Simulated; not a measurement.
# Run report: Ti$_{2}$O, phonon calculation

The run: phonon calculation of Ti$_{2}$O (P-3m1, 3 atoms in the cell). Method and program: DFT PBE, scalar-relativistic, plane waves, PAW, no spin polarisation.

The structure derives from an entry of the Crystallography Open Database. It belongs to a series of runs on one base structure; here: response run with phbase. Figures and captions count atoms from 1; the log counts them from 0 in places.

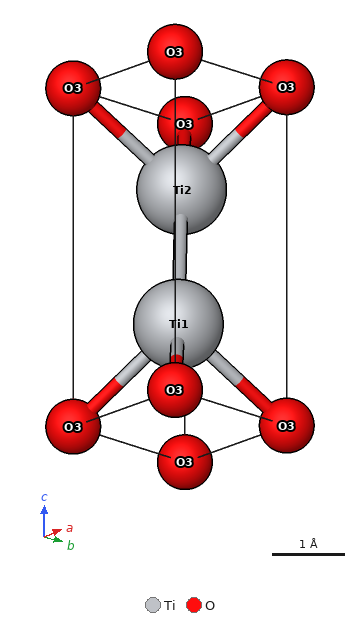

Fig. 1: The structure as given in the input (ball-and-stick view of the cell of the calculation, seen at an oblique angle; atoms are numbered from 1 in the order of the input).

The input:
```yaml
crystal:
  lattice:
    - [2.9793166772, 0.0, 0.0]
    - [-1.4896583386, 2.5801639284, 0.0]
    - [0.0, 0.0, 4.8111741239]
  atoms:
    - { symbol: Ti, position: [0.6666666667, 0.3333333333, 0.2654839664] }
    - { symbol: Ti, position: [0.3333333333, 0.6666666667, 0.7345160336] }
    - { symbol: O, position: [0.0, 0.0, 0.0] }
basis:
  ecutwfc: 420
kpoints:
  mp_grid: { grid: [18, 18, 10] }
hamiltonian:
  xc: pbe
scf:
  occupations: { method: fermi_dirac, width: 0.15 }
output:
  eigenvalues: true
phonons:
  method: dfpt
```

Run on 1 thread of AMD EPYC (Zen 3), 32 GiB of memory available, shared host.

Run as:
```bash
dft run input.yaml --threads 1 --pin off --max-ram 3072MiB --backend cpu --events-out ev --progress --plain --runs-dir out
```

The program's output:
```
band count auto-derived: 20 (N_el = 30.0; filled up to band 15; 19 by the electrons, moments and atoms)
Engine: dft, x86_64-unknown-linux-gnu
Pseudopotentials: kind: paw
Pseudopotential: Ti, paw, valence charge 12, recommended cutoff 420 eV (normal), Ti.paw
Pseudopotential: O, paw, valence charge 6, recommended cutoff 420 eV (normal), O.paw
Functional definition: PBE
  parameter kappa = 0.804
  parameter beta = 0.06672455060314922
  exchange = pbe_x(kappa = kappa, mu = beta*pi^2/3)
  correlation = pbe_c(beta = beta)
Crystal: 3 atoms, lattice volume = 36.984 Å³
Basis set: ecut = 420 eV, 713 PW (Γ), exchange–correlation on 40×40×72 points (8 copies of the dense FFT grid, shifted against one another)
Bands: 20, of which v1, the nominal top of the filled ones, is band 15 counted from 1 (14 counted from 0)
Symmetry: 12 space group operations
k-points: 866 of 3240 (irreducible under 2 space group operations, time reversal used)
Non-local potential: Ti, projectors of the file, l = 0: 3, l = 1: 2, l = 2: 3, l = 3: 1
Non-local potential: O, projectors of the file, l = 0: 2, l = 1: 2, l = 2: 1
PAW form: soft (Blöchl's): semilocal exchange-correlation on the pseudo side does not see the compensation charge
PAW one-centre angular grid: Ti, 590 points (default); XC on 64 Gauss nodes
PAW one-centre angular grid: O, 110 points (default); XC on 64 Gauss nodes
Initial density: superposition of atomic densities (neutral atoms: chi_scale 0, normalization atom), corrected by the library's trained network
Initial wavefunctions: pseudopotential atomic-orbital guess
Functional: x = pbe(κ = 0.804, μ = 0.2195149727645171), c = pbe(β = 0.06672455060314922)
SCF iter   1: F=—  HF=-5569.751859 eV  |F-HF|=—  |Δ(HF+E_count)|=         —  Δρ=6.93e-3  dr2=1.58e-2  ethr=1.77e-3  ⟨swp⟩=4.8  Hψ=151533  notcnv=0
automatic band count: the SCF goes on with 25 bands, as 20 were too few: the levels above may hold too much charge
preconditioner: auto → Kerker (q_TF=auto, 2.635 Å⁻¹)  [metal: Δε(μ)=0.007 eV  Ē_g=10.128 eV  σ=0.150 eV  W_gap=0.01  n_scr=10 (ndim 8)  ℏωp=22.8 eV  f_vac=0.000  D(μ)=1.26/eV (n_scr^D=8)]
SCF iter   2: F=—  HF=-5569.749805 eV  |F-HF|=—  |Δ(HF+E_count)|=   2.05e-3  Δρ=4.00e-3  dr2=7.06e-3  ethr=5.26e-5  ⟨swp⟩=1.0  Hψ=28578  notcnv=0
SCF iter   3: F=—  HF=-5569.748635 eV  |F-HF|=—  |Δ(HF+E_count)|=   1.17e-3  Δρ=7.43e-4  dr2=5.92e-4  ethr=2.35e-5  ⟨swp⟩=2.1  Hψ=23926  notcnv=0
SCF iter   4: F=—  HF=-5569.748499 eV  |F-HF|=—  |Δ(HF+E_count)|=   1.36e-4  Δρ=2.32e-4  dr2=3.79e-5  ethr=1.97e-6  ⟨swp⟩=2.0  Hψ=23738  notcnv=0
SCF iter   5: F=—  HF=-5569.748492 eV  |F-HF|=—  |Δ(HF+E_count)|=   6.92e-6  Δρ=5.77e-5  dr2=1.50e-6  ethr=1.26e-7  ⟨swp⟩=2.0  Hψ=23869  notcnv=0
SCF iter   6: F=—  HF=-5569.748492 eV  |F-HF|=—  |Δ(HF+E_count)|=   6.30e-7  Δρ=1.69e-5  dr2=1.03e-7  ethr=5.00e-9  ⟨swp⟩=2.8  Hψ=36715  notcnv=0
SCF iter   7: F=—  HF=-5569.748492 eV  |F-HF|=—  |Δ(HF+E_count)|=   1.63e-8  Δρ=3.63e-6  dr2=3.44e-9  ethr=3.43e-10  ⟨swp⟩=3.0  Hψ=36509  notcnv=0
SCF iter   8: F=—  HF=-5569.748492 eV  |F-HF|=—  |Δ(HF+E_count)|=  4.98e-10  Δρ=7.91e-7  dr2=1.86e-10  ethr=1.15e-11  ⟨swp⟩=2.9  Hψ=33785  notcnv=0
SCF iter   9: F=—  HF=-5569.748492 eV  |F-HF|=—  |Δ(HF+E_count)|=  2.00e-11  Δρ=1.71e-7  dr2=1.07e-11  ethr=1.00e-12  ⟨swp⟩=1.0  Hψ=21651  notcnv=0
SCF iter  10: F=-5569.748492 eV  HF=-5569.748492 eV  |F-HF|=9.09e-13  |Δ(HF+E_count)|=    0.00e0  Δρ=3.97e-8  dr2=5.68e-13  ethr=1.00e-12  ⟨swp⟩=4.6  Hψ=65900  notcnv=0
SCF 1 converged in 10 iterations: F = -5569.748492 eV  dr2 = 5.68e-13
  greatest PAW one-centre occupation: 0.999 electrons in one spin orbital (limit 2), on the Ti atom at site 1 (counted from 0), in its partial waves of l = 0
```

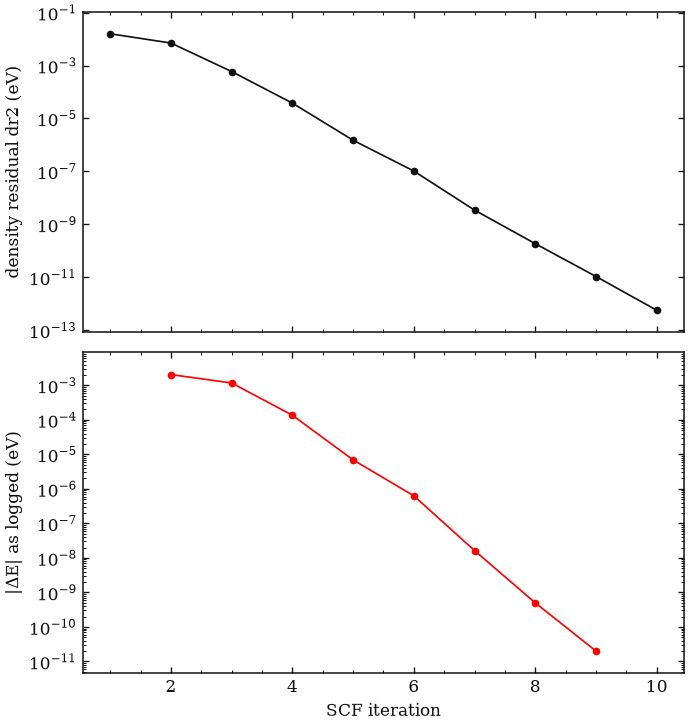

Fig. 2: Convergence of the self-consistent field: density residual dr2 and size of the energy change against the SCF iteration. The residual falls at every step.

```
DFPT response loops at Γ: preconditioner auto → Kerker (q_TF=auto, 2.635 Å⁻¹) (partly filled bands, converged f_vac=0.000); β = 1.00, the filter's whole step (`scf.mixing.beta` (0.50) is not read by the response loops under this deck's `scf.mixing.preconditioner`; to damp them name `kerker` or `kerker_dos`, under which they read `scf.mixing.beta`, and type it under 1.00, their step now; both keys bind the ground state too); Broyden in place of MSR1
the response loops of the zone centre start from zero, take more passes and end by a threshold: the memory limit or budget leaves too little room for the subspace of the ground state's own states beside the solves, or none could be made (phonons.method)
SCF converged after 10 iterations
Free energy (F): -5569.748492 eV
Harris-Foulkes:  -5569.748492 eV  (|F-HF|=9.09e-13)
Internal energy: -5569.647091 eV  (E = F + TS)
E sigma→0 (E₀):  -5569.697791 eV
Entropy (-TS):   -0.101401 eV (-33.800 meV/atom)
Fermi energy:    15.057508 eV
--- Per-component energies (eV) ---
  E_band       = -269.386391
  E_kinetic    = 722.452277
  E_local      = -1785.834929  (includes V_loc(G=0)·N_el)
  E_nonlocal   = 63.142635
  E_hartree    = 723.926864
  E_xc         = -270.300347
  E_vxc        = -340.302048  (∫ρ·V_xc dr)
  E_paw        = -2252.931010  (= ΣΔE_a)
  E_vpaw       = -376.700715  (= ΣTr[D̂ρ^β])
  E_aug_tail   = 0.002658  (compensation charges beyond the density's cutoff)
  E_ewald      = -2770.105238
  E_smearing   = -0.101401  (= −TS)
  E_closure    = 0.000000  (closes the sum)
  Σ components = -5569.748492   (vs F -5569.748492, Δ=0.00e0)
--- Band table (eV; the first three rows and the last of 866) ---
  k-point 0: bands = ["-42.1639", "-42.0481", "-18.7902", "-18.1870", "-18.1870", "-18.1081", "-18.1081", "-18.1003", "-6.0218", "7.4527", "9.0383", "9.0383", "11.3309", "14.9403", "15.2514", "15.6103", "15.6103", "16.1527", "16.1527", "16.1538", "16.1538", "18.9009", "18.9009", "20.0507", "24.2186"]
  k-point 1: bands = ["-42.1614", "-42.0506", "-18.7742", "-18.1857", "-18.1857", "-18.1181", "-18.1094", "-18.1094", "-6.0168", "7.4080", "9.0324", "9.0324", "11.4513", "14.7449", "15.4478", "15.5778", "15.5778", "16.0425", "16.0425", "16.3744", "16.3744", "18.8171", "18.8171", "19.7385", "24.5455"]
  k-point 2: bands = ["-42.1543", "-42.0579", "-18.7277", "-18.1818", "-18.1818", "-18.1693", "-18.1133", "-18.1133", "-6.0037", "7.2980", "9.0167", "9.0167", "11.7833", "14.4532", "15.4575", "15.4575", "15.7295", "16.1522", "16.1522", "16.6084", "16.6084", "18.5789", "18.5789", "19.0423", "25.2861"]
  k-point 865: bands = ["-42.0593", "-42.0228", "-18.6127", "-18.5338", "-18.4223", "-18.3616", "-18.2714", "-18.2182", "-5.5959", "7.2378", "8.1158", "8.2900", "13.2091", "13.6456", "14.0277", "16.1428", "16.8021", "16.9816", "17.2125", "17.6793", "18.1922", "18.7377", "20.0572", "23.5260", "25.0559"]
--- Phonons (Γ-DFPT): 4 representative perturbations + reference, on 866 of 3240 k-points (Σ response iterations 36) ---
  k mesh reduced under 2 symmetry operations, with k and −k counted as one. Each operation leaves every solved perturbation unchanged. A smaller set is not used because it would not reduce the number of displacements times k-points to solve
  ASR residual: 1.130e-3 → 0.000e0 eV/Å²; symmetrization residual: 7.521e-6 eV/Å²
  ASR residual per site (eV/Å²): 1.13e-3 1.13e-3 8.64e-5
  Γ frequencies (cm⁻¹): 0.00 0.00 0.00 151.00 151.00 292.33 403.36 403.36 472.98
  non-analytic LO–TO correction: not included (Born effective charges unavailable; polar crystals: no LO–TO splitting at Γ)
```

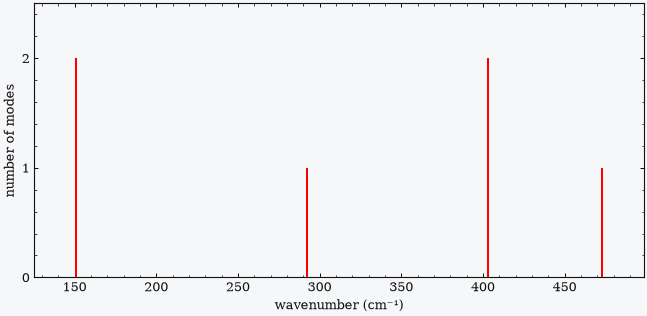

Fig. 3: Optical phonons at the zone centre (no LO–TO term); neighbouring modes closer than 3 cm⁻¹ are counted in one stick. 6 modes from 151 to 473 cm⁻¹, none imaginary.

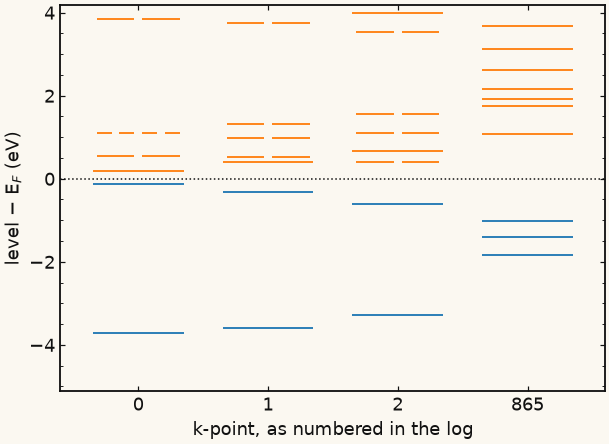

Fig. 4: Kohn–Sham levels near the Fermi level (dotted) at the few k-points that the log prints; levels within 0.02 eV of each other stand side by side. The system is metallic on the full mesh.

Key numbers:

```json
{"quantity": "outcome", "value": "converged"}
{"quantity": "space group (tolerance 0.01 Å)", "value": "P-3m1 (164)"}
{"quantity": "electrons treated", "value": "30"}
{"quantity": "free energy", "value": "−5569.7485 eV"}
{"quantity": "Fermi energy", "value": "15.058 eV"}
{"quantity": "gap on the k-point mesh", "value": "none (metallic)"}
{"quantity": "wall time", "value": "8.4 min"}
{"quantity": "peak memory", "value": "2 GiB"}
```

Remarks:

Results for this metal are sensitive to the k-point mesh.
